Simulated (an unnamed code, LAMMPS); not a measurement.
## Glassy 75SiO2-10Al2O3-5Li2O-5CaO-5Cr2O3 (mol %) (130 atoms): geometry optimisation

Wanted: the relaxed structure of glassy 75SiO2-10Al2O3-5Li2O-5CaO-5Cr2O3 (mol %) (130 atoms) and its electronic structure.

Program: the unnamed code. Level of theory: Kohn-Sham DFT, PBE, PAW (set soft_2), plane waves. Results are calculated unless marked as measured.

### Step 1. Starting point

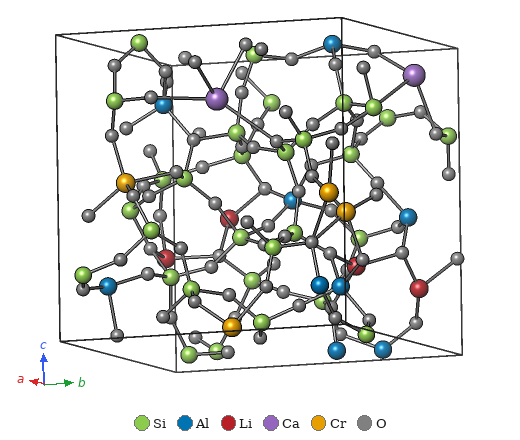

The starting structure, seen slightly off an axis (silicon green, aluminium blue, lithium red, calcium purple, chromium orange, oxygen grey). Bonds to atoms that aren't drawn are left out. Some periodic images of atoms are drawn too.

The cell holds 130 atoms: 30 Si, 8 Al, 4 Li, 2 Ca, 4 Cr and 82 O. Cell: a = 11.821 Å, b = 11.821 Å, c = 11.821 Å, α = 90.0°, β = 90.0°, γ = 90.0°. 130 atoms (30 Si, 8 Al, 4 Li, 2 Ca, 4 Cr, 82 O) placed at random at 2.52 g/cm³, melted at 4000 K for 10 ps at fixed volume with the Morse and Coulomb pair potential with partial charges (Pedone, Malavasi, Menziani, Cormack and Segre, J. Phys. Chem. B 110, 11780 (2006)). Quenched from 4000 K to 300 K at 300 K/ps and fixed volume, held 10 ps at zero pressure, then minimised at fixed cell.

Limits known from the start: The quench rate of 300 K/ps far exceeds what a furnace or splat quench reaches, so expect more defects and frozen-in strain than in a real sample. The starting topology of bonds comes from the classical model. Without a Hubbard term or exact exchange, open shells on Cr are likely too delocalised. Only the Γ point is sampled, in a cell whose shortest periodic width is 12 Å.

### Step 2. How the cell was made

A classical potential makes the cell.

This step: classical MD, Morse and Coulomb pair potential with partial charges (Pedone, Malavasi, Menziani, Cormack and Segre, J. Phys. Chem. B 110, 11780 (2006)) (LAMMPS 22 Jul 2025 - Update 4).

Contents of in.lmp:

```
# melt-quench of Si30Al8Li4Ca2Cr4O82
units metal
atom_style charge
boundary p p p
region box block 0 12.0966 0 12.0966 0 12.0966
create_box 6 box
mass 1 28.0850   # Si
mass 2 26.9815   # Al
mass 3 6.9400   # Li
mass 4 40.0780   # Ca
mass 5 51.9961   # Cr
mass 6 15.9990   # O
create_atoms 1 random 30 802403 NULL overlap 1.5 maxtry 2000
create_atoms 2 random 8 802410 NULL overlap 1.5 maxtry 2000
create_atoms 3 random 4 802417 NULL overlap 1.5 maxtry 2000
create_atoms 4 random 2 802424 NULL overlap 1.5 maxtry 2000
create_atoms 5 random 4 802431 NULL overlap 1.5 maxtry 2000
create_atoms 6 random 82 802438 NULL overlap 1.5 maxtry 2000
pair_style hybrid/overlay pedone 5.5 coul/long 8.0
pair_coeff * * coul/long
pair_coeff 1 6 pedone 0.340554 2.006700 2.100000 1   # Si-O
pair_coeff 2 6 pedone 0.361581 1.900442 2.164818 0.9   # Al-O
pair_coeff 3 6 pedone 0.001114 3.429506 2.681360 1   # Li-O
pair_coeff 4 6 pedone 0.030211 2.241334 2.923245 5   # Ca-O
pair_coeff 5 6 pedone 0.399561 1.785079 2.340810 1   # Cr-O
pair_coeff 6 6 pedone 0.042395 1.379316 3.618701 22   # O-O
set type 1 charge 2.4
set type 2 charge 1.8
set type 3 charge 0.6
set type 4 charge 1.2
set type 5 charge 1.8
set type 6 charge -1.2
kspace_style pppm 1.0e-4
neigh_modify delay 0 every 1 check yes
# [... 22 lines left out ...]
thermo 1666
fix md all npt temp 300 300 0.2 iso 0 0 2
run 5000 post no
unfix md
thermo 100
min_style cg
minimize 0 1e-3 2000 20000
write_dump all custom glass.dump id type xs ys zs modify sort id
```

On the command line:

```console
> lmp -in in.lmp -log none -nocite
```

Numbers of over 12 decimals in the logs are rounded to 6 here.

Output:

```text
LAMMPS (22 Jul 2025 - Update 4)
Created orthogonal box = (0 0 0) to (12.0966 12.0966 12.0966)
Created 30 atoms
Created 8 atoms
Created 4 atoms
Created 2 atoms
Created 4 atoms
Created 82 atoms
PPPM initialization ...
  G vector (1/distance) = 0.39310738
  grid = 15 15 15
  estimated relative force accuracy = 3.5207147e-05
   Step          Time           Temp          PotEng         Press         Density
         0   0              0             -3.3827624      494844.74      2.5200012
        88   0.176          0             -15.592637     -31662.27       2.5200012
Loop on 1 MPI rank(s) for 88 steps with 130 atoms
Minimization stats:
[... 38 lines left out ...]
     16660   33.32          264.23386     -15.746078      16562.771      2.7376789
     17167   34.334         300.56845     -15.746975      7019.627       2.7002119
Loop on 1 MPI rank(s) for 5000 steps with 130 atoms
   Step          Time           Temp          PotEng         Press         Density
     17167   34.334         300.56845     -15.746928      7052.3988      2.7002119
     17183   34.366         300.56845     -15.785019      294.33553      2.7002119
Loop on 1 MPI rank(s) for 16 steps with 130 atoms
Minimization stats:
  Stopping criterion = linesearch alpha is zero
  Energy initial, next-to-last, final =
     -15.7469283061359  -15.7850186746352  -15.7850186746352
  Force two-norm initial, final = 15.857128 0.76501411
  Iterations, force evaluations = 16 65
```

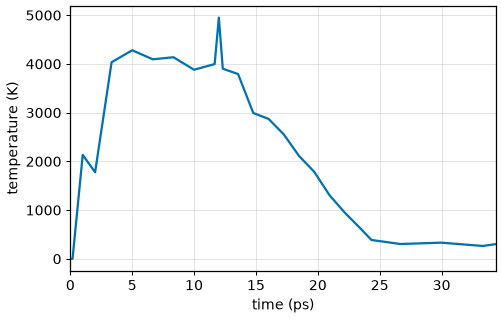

Temperature, plotted against time.

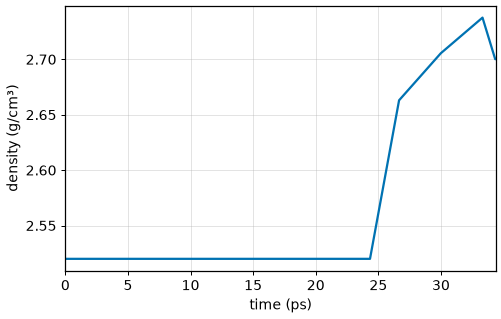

Density against time.

### Step 3. Cell and atoms relaxed

Cell and atoms are freed together, to release stress as well as forces.

Contents of input.yaml:

```yaml
crystal:
  lattice:
    - [11.82127, 0.0, 0.0]
    - [0.0, 11.82127, 0.0]
    - [0.0, 0.0, 11.82127]
  atoms:
    - { symbol: Si, position: [0.12552, 0.19462, 0.04473] }
    - { symbol: Si, position: [0.94443, 0.3024, 0.35048] }
    - { symbol: Si, position: [0.37779, 0.19866, 0.0079] }
    - { symbol: Si, position: [0.66264, 0.93448, 0.0042] }
    - { symbol: Si, position: [0.02917, 0.35897, 0.85572] }
    - { symbol: Si, position: [0.50101, 0.05021, 0.47391] }
    - { symbol: Si, position: [0.48875, 0.18379, 0.25047] }
    - { symbol: Si, position: [0.43428, 0.77558, 0.79099] }
    - { symbol: Si, position: [0.74006, 0.1865, 0.98929] }
    - { symbol: Si, position: [0.64996, 0.56413, 0.06527] }
    - { symbol: Si, position: [0.83088, 0.68066, 0.28545] }
    - { symbol: Si, position: [0.21639, 0.32867, 0.66724] }
    - { symbol: Si, position: [0.42012, 0.45872, 0.96729] }
    - { symbol: Si, position: [0.61097, 0.95006, 0.74886] }
    - { symbol: Si, position: [0.00441, 0.75332, 0.78695] }
    - { symbol: Si, position: [0.56776, 0.64889, 0.36063] }
    - { symbol: Si, position: [0.4512, 0.4153, 0.37144] }
    - { symbol: Si, position: [0.22762, 0.71376, 0.64778] }
    - { symbol: Si, position: [0.18053, 0.3438, 0.26175] }
    - { symbol: Si, position: [0.97716, 0.07493, 0.21423] }
    - { symbol: Si, position: [0.06358, 0.98798, 0.70838] }
    - { symbol: Si, position: [0.19263, 0.59349, 0.17941] }
    - { symbol: Si, position: [0.05518, 0.66915, 0.39323] }
    - { symbol: Si, position: [0.59569, 0.27841, 0.55634] }
    - { symbol: Si, position: [0.26757, 0.07009, 0.59704] }
    - { symbol: Si, position: [0.46548, 0.41154, 0.7107] }
    - { symbol: Si, position: [0.89635, 0.16134, 0.78563] }
    - { symbol: Si, position: [0.57924, 0.62814, 0.62396] }
    - { symbol: Si, position: [0.80508, 0.38284, 0.16788] }
    - { symbol: Si, position: [0.78263, 0.77328, 0.63713] }
    - { symbol: Al, position: [0.71029, 0.05332, 0.20581] }
    - { symbol: Al, position: [0.32056, 0.69172, 0.99949] }
    [... 92 atom lines left out ...]
    - { symbol: O, position: [0.13824, 0.35225, 0.77482] }
    - { symbol: O, position: [0.09863, 0.61527, 0.07963] }
    - { symbol: O, position: [0.43335, 0.15847, 0.12629] }
    - { symbol: O, position: [0.30744, 0.76822, 0.7474] }
    - { symbol: O, position: [0.0448, 0.88523, 0.79462] }
    - { symbol: O, position: [0.1642, 0.38557, 0.56059] }
magnetization:
  spin_polarized: true
kpoints:
  mp_grid: { grid: [1, 1, 1] }
hamiltonian:
  xc: pbe
scf:
  occupations: { method: fermi_dirac, width: 0.05 }
output:
  forces: true
relax:
  f_tol: 0.05
  max_steps: 43
  cell: {}
```

On the command line:

```console
> dft run input.yaml --threads 4 --pin off --max-ram 8192MiB --backend cpu --events-out ev --progress --plain --runs-dir out
```

Output:

```text
Engine: dft, aarch64-unknown-linux-gnu
Pseudopotentials: kind: paw
Pseudopotential: Si, paw, valence charge 4, recommended cutoff 420 eV (normal), Si.paw
Pseudopotential: Al, paw, valence charge 3, recommended cutoff 420 eV (normal), Al.paw
Pseudopotential: Li, paw, valence charge 3, recommended cutoff 420 eV (normal), Li.paw
Pseudopotential: Ca, paw, valence charge 10, recommended cutoff 420 eV (normal), Ca.paw
Pseudopotential: Cr, paw, valence charge 14, recommended cutoff 420 eV (normal), Cr.paw
Pseudopotential: O, paw, valence charge 6, recommended cutoff 420 eV (normal), O.paw
[... 5 lines on functional and potentials left out ...]
Crystal: 130 atoms, lattice volume = 1651.933 Å³
Basis set: ecut = 420 eV, 32423 PW (Γ), exchange–correlation on 160×160×160 points (8 copies of the dense FFT grid, shifted against one another)
Bands: 498, of which v1, the nominal top of the filled ones, is band 362 counted from 1 (361 counted from 0)
Symmetry: 1 space group operations
Space group: P1 (ITA 1), of the structure as read, at distance tolerance 1.2e-4 Å
Magnetic group: BNS 1.1 (UNI 1), of the structure as read, at distance tolerance 1.2e-4 Å
k-points: 1
[... 13 lines on functional and potentials left out ...]
Initial density: superposition of atomic densities (chi_scale 0.1, normalization cell, long waves kept (reshape's long-wave potential 0.96 eV rms))
Starting moments: Σ|m| = 12 μB on 4 of 130 sites
Initial wavefunctions: pseudopotential atomic-orbital guess
Functional: x = pbe(κ = 0.804, μ = 0.219515), c = pbe(β = 0.066725)
SCF iter   1: F=—  HF=-88091.926925 eV  |F-HF|=—  |Δ(HF+E_count)|=         —  Δρ=1.11e-1 (↑8.51e-2 ↓1.11e-1)  dr2=1.47e3  dr2_m=7.82e0  M=10.065 μB ∫|m|=10.437 μB  β_m=0.30  ethr=3.10e-3  ⟨swp⟩=7.0  Hψ=4740  notcnv=0  defer=199
preconditioner: auto → Kerker (q_TF=auto, 2.378 Å⁻¹)  [metal: Δε(μ)=0.065 eV  Ē_g=15.598 eV  σ=0.050 eV  W_gap=0.31  n_scr=388 (ndim 8)  ℏωp=23.6 eV  f_vac=0.053  D(μ)=32.87/eV (n_scr^D=178)]
spin=Collinear: Kerker preconditioning applied to the charge; magnetization (m = ρ↑ − ρ↓) channel mixes plain (no charge-response kernel on spin).
SCF iter   2: F=—  HF=-88061.306162 eV  |F-HF|=—  |Δ(HF+E_count)|=    3.06e1  Δρ=1.13e-1 (↑1.13e-1 ↓5.94e-2)  dr2=8.05e2  dr2_m=2.16e1  M=4.951 μB ∫|m|=5.715 μB  β_m=0.30  ethr=3.10e-3  ⟨swp⟩=9.5  Hψ=3843  notcnv=0  defer=228
preconditioner: auto → Resta (q_TF=auto, 2.378 Å⁻¹)  ε∞=3.2  [insulator: Δε(μ)=0.173 eV  Ē_g=15.792 eV  σ=0.050 eV  W_gap=0.65  n_scr=388 (ndim 8)  ℏωp=23.6 eV  f_vac=0.049  D(μ)=21.02/eV (n_scr^D=92)  ε∞_Penn≈3.2]
spin=Collinear: Resta preconditioning applied to the charge; magnetization (m = ρ↑ − ρ↓) channel mixes plain (no charge-response kernel on spin).
SCF iter   3: F=—  HF=-88025.484640 eV  |F-HF|=—  |Δ(HF+E_count)|=    3.58e1  Δρ=7.34e-2 (↑7.34e-2 ↓4.27e-2)  dr2=3.41e2  dr2_m=1.31e1  M=7.761 μB ∫|m|=8.232 μB  β_m=0.30  ethr=3.10e-3  ⟨swp⟩=4.0  Hψ=1978  notcnv=0  defer=237
SCF iter   4: F=—  HF=-88028.447006 eV  |F-HF|=—  |Δ(HF+E_count)|=    2.96e0  Δρ=6.96e-2 (↑6.96e-2 ↓6.80e-2)  dr2=5.06e2  dr2_m=6.51e0  M=4.106 μB ∫|m|=5.111 μB  β_m=0.30  ethr=3.10e-3  ⟨swp⟩=3.0  Hψ=1912  notcnv=0  defer=248
SCF iter   5: F=—  HF=-88012.462799 eV  |F-HF|=—  |Δ(HF+E_count)|=    1.60e1  Δρ=7.09e-2 (↑6.49e-2 ↓7.09e-2)  dr2=5.02e2  dr2_m=6.38e0  M=2.000 μB ∫|m|=3.087 μB  β_m=0.30  ethr=3.10e-3  ⟨swp⟩=3.5  Hψ=1927  notcnv=0  defer=247
SCF iter   6: F=—  HF=-88008.327805 eV  |F-HF|=—  |Δ(HF+E_count)|=    4.13e0  Δρ=5.56e-2 (↑5.56e-2 ↓4.58e-2)  dr2=2.80e2  dr2_m=2.84e0  M=6.001 μB ∫|m|=6.506 μB  β_m=0.30  ethr=3.10e-3  ⟨swp⟩=3.0  Hψ=1917  notcnv=0  defer=245
SCF iter   7: F=—  HF=-88000.000510 eV  |F-HF|=—  |Δ(HF+E_count)|=    8.33e0  Δρ=5.46e-2 (↑5.46e-2 ↓4.30e-2)  dr2=2.66e2  dr2_m=2.53e0  M=3.820 μB ∫|m|=4.526 μB  β_m=0.30  ethr=3.10e-3  ⟨swp⟩=3.5  Hψ=2278  notcnv=0  defer=251
SCF iter   8: F=—  HF=-88002.322077 eV  |F-HF|=—  |Δ(HF+E_count)|=    2.32e0  Δρ=5.96e-2 (↑5.96e-2 ↓4.23e-2)  dr2=3.14e2  dr2_m=2.21e0  M=3.826 μB ∫|m|=4.447 μB  β_m=0.30  ethr=3.10e-3  ⟨swp⟩=3.5  Hψ=1908  notcnv=0  defer=240
SCF iter   9: F=—  HF=-88010.008096 eV  |F-HF|=—  |Δ(HF+E_count)|=    7.69e0  Δρ=7.16e-2 (↑7.16e-2 ↓5.04e-2)  dr2=4.42e2  dr2_m=3.69e0  M=2.401 μB ∫|m|=3.131 μB  β_m=0.30  ethr=3.10e-3  ⟨swp⟩=2.5  Hψ=1889  notcnv=0  defer=250
SCF iter  10: F=—  HF=-87995.503257 eV  |F-HF|=—  |Δ(HF+E_count)|=    1.45e1  Δρ=5.24e-2 (↑5.24e-2 ↓3.18e-2)  dr2=2.22e2  dr2_m=2.33e0  M=3.587 μB ∫|m|=4.219 μB  β_m=0.30  ethr=3.10e-3  ⟨swp⟩=4.5  Hψ=2641  notcnv=0  defer=246
SCF iter  11: F=—  HF=-87992.806687 eV  |F-HF|=—  |Δ(HF+E_count)|=    2.70e0  Δρ=3.65e-2 (↑3.65e-2 ↓2.15e-2)  dr2=8.37e1  dr2_m=3.79e0  M=5.452 μB ∫|m|=5.922 μB  β_m=0.30  ethr=3.10e-3  ⟨swp⟩=2.0  Hψ=1183  notcnv=0  defer=246
SCF iter  12: F=—  HF=-87994.710469 eV  |F-HF|=—  |Δ(HF+E_count)|=    1.90e0  Δρ=4.28e-2 (↑4.28e-2 ↓2.43e-2)  dr2=1.01e2  dr2_m=5.72e0  M=7.536 μB ∫|m|=7.799 μB  β_m=0.30  ethr=3.10e-3  ⟨swp⟩=2.5  Hψ=992  notcnv=0  defer=244
[...]
relax step  20: F+E_penalty+E_count = -88003.30585048 eV  Δ(F+E_penalty+E_count) = -2.963e-1 eV  max|allowed force component| = 2.098e-2 eV/Å  Δτ_max = 0.0000 Å  P = +0.320 GPa  Ω = 1712.852 Å³  stress off target by 6.41e-1 GPa  SCF on the basis re-selected at this cell (its energy is not comparable with the rows above)  (9 SCF iters)
relax step  21: F+E_penalty+E_count = -88003.28244200 eV  Δ(F+E_penalty+E_count) = +2.341e-2 eV  max|allowed force component| = 6.346e-2 eV/Å  Δτ_max = 0.0228 Å  P = -0.158 GPa  Ω = 1723.832 Å³  energy of the carried Pulay correction = -3.995e-2 eV  (9 SCF iters, dr2 threshold 1.03e-6 eV, accepted)
relax step  22: F+E_penalty+E_count = -88003.29234635 eV  Δ(F+E_penalty+E_count) = -9.904e-3 eV  max|allowed force component| = 4.386e-2 eV/Å  Δτ_max = 0.0095 Å  P = -0.040 GPa  Ω = 1722.531 Å³  energy of the carried Pulay correction = -3.512e-2 eV  (8 SCF iters, dr2 threshold 2.52e-7 eV, accepted)
relax step  23: F+E_penalty+E_count = -88003.29443914 eV  Δ(F+E_penalty+E_count) = -2.093e-3 eV  max|allowed force component| = 3.190e-2 eV/Å  Δτ_max = 0.0095 Å  P = +0.027 GPa  Ω = 1722.529 Å³  energy of the carried Pulay correction = -3.512e-2 eV  (10 SCF iters, dr2 threshold 1.02e-8 eV, accepted)
relax step  24: F+E_penalty+E_count = -88003.33832740 eV  Δ(F+E_penalty+E_count) = -4.389e-2 eV  max|allowed force component| = 3.190e-2 eV/Å  Δτ_max = 0.0000 Å  P = +0.041 GPa  Ω = 1722.529 Å³  stress off target by 8.67e-2 GPa  SCF on the basis re-selected at this cell (its energy is not comparable with the rows above)  (8 SCF iters)
relax step  25: F+E_penalty+E_count = -88003.33419025 eV  Δ(F+E_penalty+E_count) = +4.137e-3 eV  max|allowed force component| = 2.888e-2 eV/Å  Δτ_max = 0.0189 Å  P = +0.049 GPa  Ω = 1724.493 Å³  energy of the carried Pulay correction = -6.822e-3 eV  (11 SCF iters, dr2 threshold 1.88e-8 eV, accepted)
relax step  26: F+E_penalty+E_count = -88003.32978738 eV  Δ(F+E_penalty+E_count) = +4.403e-3 eV  max|allowed force component| = 1.913e-2 eV/Å  Δτ_max = 0.0131 Å  P = +0.017 GPa  Ω = 1726.135 Å³  energy of the carried Pulay correction = -1.261e-2 eV  (11 SCF iters, dr2 threshold 1.30e-8 eV, accepted)
relax step  27: F+E_penalty+E_count = -88003.34261980 eV  Δ(F+E_penalty+E_count) = -1.283e-2 eV  max|allowed force component| = 1.908e-2 eV/Å  Δτ_max = 0.0000 Å  P = +0.020 GPa  Ω = 1726.135 Å³  stress off target by 3.42e-2 GPa  SCF on the basis re-selected at this cell (its energy is not comparable with the rows above)  (7 SCF iters)
basis re-selected at this cell: Δ(F+E_penalty+E_count) = -1.283e-2 eV, ΔP = +0.003 GPa vs the last step (what re-selecting the basis moved, of the pressure what is left beyond the Pulay correction that the steps carried, after the strain that the cell walked since its last selection, [...]
SCF converged after 7 iterations
Magnetization: 12.0000 μB (368.0000 up, 356.0000 down)
Absolute magnetization: 12.7205 μB (∫|ρ↑−ρ↓|, with the PAW one-centre terms)
Spin contamination: 0.0876 ħ² per cell (⟨S²⟩ above its minimum at these occupations)
Per-site moments (μB) at R_I (Å): [(-2.969871521805749e-6, 0.658286), (0.00193151, 0.667918), (4.559163818688262e-6, 0.669118), (3.847258448988567e-5, 0.653027), (0.000916983, 0.672261), [...]
Free energy (F): -88003.342620 eV
Harris-Foulkes:  -88003.342620 eV  (|F-HF|=4.22e-10)
Internal energy: -88003.342517 eV  (E = F + TS)
E sigma→0 (E₀):  -88003.342568 eV
Entropy (-TS):   -0.000103 eV (-0.001 meV/atom)
Fermi energy:    5.371910 eV
--- Per-component energies (eV) ---
  E_band       = -4621.384011
  E_kinetic    = 18122.902887
  E_local      = -59538.795727  (includes V_loc(G=0)·N_el)
  E_nonlocal   = 5048.220494
  E_hartree    = 23260.381837
  E_xc         = -8949.701114
  E_vxc        = -10531.065746  (∫ρ·V_xc dr)
  E_paw        = -38733.012694  (= ΣΔE_a)
  E_vpaw       = -4243.620164  (= ΣTr[D̂ρ^β])
  E_aug_tail   = 0.209672  (compensation charges beyond the density's cutoff)
  E_ewald      = -27213.547873
  E_smearing   = -0.000103  (= −TS)
  E_closure    = 0.000000  (closes the sum)
  Σ components = -88003.342620   (vs F -88003.342620, Δ=0.00e0)
--- Forces (eV/Å), atoms counted from 1 ---
  atom   1  Si     0.00179591     0.01057114    -0.00298056
  atom   2  Si    -0.00680921     0.00815709    -0.01587930
  atom   3  Si     0.00384244     0.01331925     0.00393271
  atom   4  Si     0.00474885     0.00480487     0.00695255
  atom   5  Si    -0.00137929     0.00909083     0.00036725
  atom   6  Si     0.00032201     0.00087135    -0.00255845
  atom   7  Si     0.00461059     0.00348231    -0.00024102
  atom   8  Si     0.00113006     0.01053940    -0.00435144
  atom   9  Si    -0.00142174    -0.00085628     0.00542928
  atom  10  Si    -0.00056183    -0.00216216     0.00255521
  atom  11  Si    -0.00248895    -0.00126226    -0.00188399
  atom  12  Si    -0.00265320    -0.00565508     0.00792423
  atom  13  Si    -0.00089744    -0.00054121     0.00848336
  atom  14  Si    -0.00205007    -0.00204321    -0.00669131
[...]
atom 129  O      0.00287904     0.00083116    -0.00308254
  atom 130  O     -0.00144570     0.00446935    -0.00016648
  max |Σ_I F_I| component: 6.84e-5 eV/Å
--- Stress (GPa, compression-positive) ---
        0.016925      -0.000308       0.010344
       -0.000312       0.015025       0.005071
        0.010346       0.005071       0.026805
  P = ⅓ Tr σ = 0.0196 GPa (0.196 kbar)
--- Relaxed structure (24 steps of the walk, 22 accepted, 3 SCFs on fresh bases) ---
  F+E_penalty+E_count = -88003.34261980 eV   max|allowed force component| = 1.908e-2 eV/Å   (the final SCF, on the basis selected at the relaxed cell)
  cell:  # Å, volume = 1726.1350 Å³
    - [11.936415, 0.016222, 0.315847]
    - [0.016222, 11.883845, 0.050422]
    - [0.315847, 0.050422, 12.177281]
  atoms:
    - { symbol: Si, position: [0.127611, 0.202111, 0.052144] }
    - { symbol: Si, position: [0.920486, 0.292429, 0.336769] }
    - { symbol: Si, position: [0.385235, 0.211008, 0.028941] }
    - { symbol: Si, position: [0.665025, 0.922115, 0.00824361] }
[...]
- { symbol: O, position: [0.170049, 0.395229, 0.563216] }
```

The job ended after 22 min (4 threads of Arm Neoverse V2, shared host; peak memory 4.3 GiB; 85 min of CPU time).

[end of part 1 of 3]

[Logs are printed without paths, hosts, clocks, repeated set-up lines and the standing remarks that a program may print on its own settings, such as how far it seeks lower states.]

[Hosts, paths, dates, database ids (printed as entryN), source tags and the programs' standing remarks are cut or masked in the printed files.]
